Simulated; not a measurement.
PdAu (R-3m): the Drude term of Re ε in the infrared

Re ε of PdAu (R-3m) along x at low photon energies is read from one computed spectrum; the carriers' damping was typed as γ = 0.2 eV. x, y and z are the Cartesian axes of the input cell.

Symmetry: R-3m, No. 166, trigonal system. The conventional cell has a = 2.852 Å, b = 2.852 Å, c = 13.836 Å, α = 90.00°, β = 90.00°, γ = 120.00°. Around Au on site a lie 6 Pd at 2.83 Å and 6 Au at 2.85 Å. Around Pd on site b lie 6 Au at 2.83 Å and 6 Pd at 2.85 Å.

Method: PBE, independent particles, k-mesh 16×16×16 with interpolation inside its cells, Gaussian parameter 0.2 eV.

Launch of the response step: `dft run input.yaml --threads 2 --pin off --max-ram 5120MiB --backend cpu --events-out ev --progress --plain --runs-dir out`. The run took 22.5 min, on 2 threads of Arm Neoverse N1, on a shared host.

| photon energy E (eV) | wavelength (µm) | Re ε |
| --- | --- | --- |
| 0.25 | 4.96 | -309.5 |
| 0.30 | 4.13 | -239.3 |
| 0.35 | 3.54 | ? |
| 0.40 | 3.10 | -149.0 |
| 0.50 | 2.48 | -97.4 |
| 0.60 | 2.07 | -66.2 |
| 0.70 | 1.77 | -46.6 |

A Drude term over a constant background gives Re ε = ε_b − ωp²/(E² + γ²), linear in 1/(E² + γ²).

Working, on the rows shown:

| x = 1/(E² + γ²) (eV⁻²) | y = Re ε |
| --- | --- |
| 9.7561 | -309.5 |
| 7.69231 | -239.3 |
| 5 | -149 |
| 3.44828 | -97.4 |
| 2.5 | -66.2 |
| 1.88679 | -46.6 |

Means: x̄ = 5.0472, ȳ = -151.33. Σ(x − x̄)(y − ȳ) = -1612, Σ(x − x̄)² = 48.21. Slope = -1612 / 48.21 = -33.43; intercept = ȳ − slope · x̄ = 17.413. The line misses the rows shown by at most 0.93.

What does the fit predict for the withheld row, and how well does it do?

At x = 6.1538 the line gives y = -188.33. The run gave -187.6, so the interpolation is off by 0.73, 0.3 % of the range in the table.

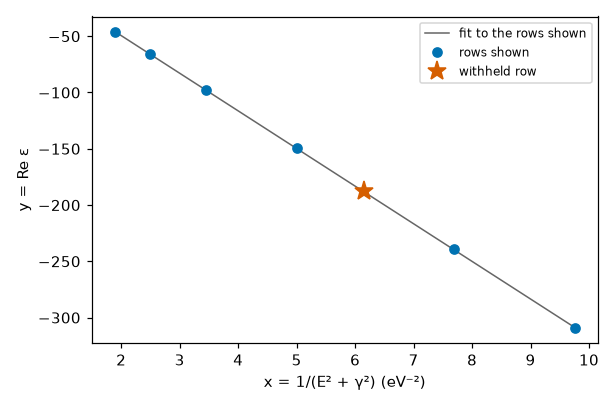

Refitted with all rows, the slope is -33.42 and the intercept 17.444. These give ωp = √(−slope) = 5.78 eV, against 6.16 eV from the program's Fermi-surface sum, and an intercept of 17.4. Taking the program's Drude term off the rows leaves 61 at the lowest energy and 25 at the highest, so the background isn't constant: interband transitions lie in or near the window, and neither fitted number can be trusted. The values come from a sum over the points of one k-mesh and carry its error, which is largest for Fermi-surface quantities. Spin-orbit coupling is left out.
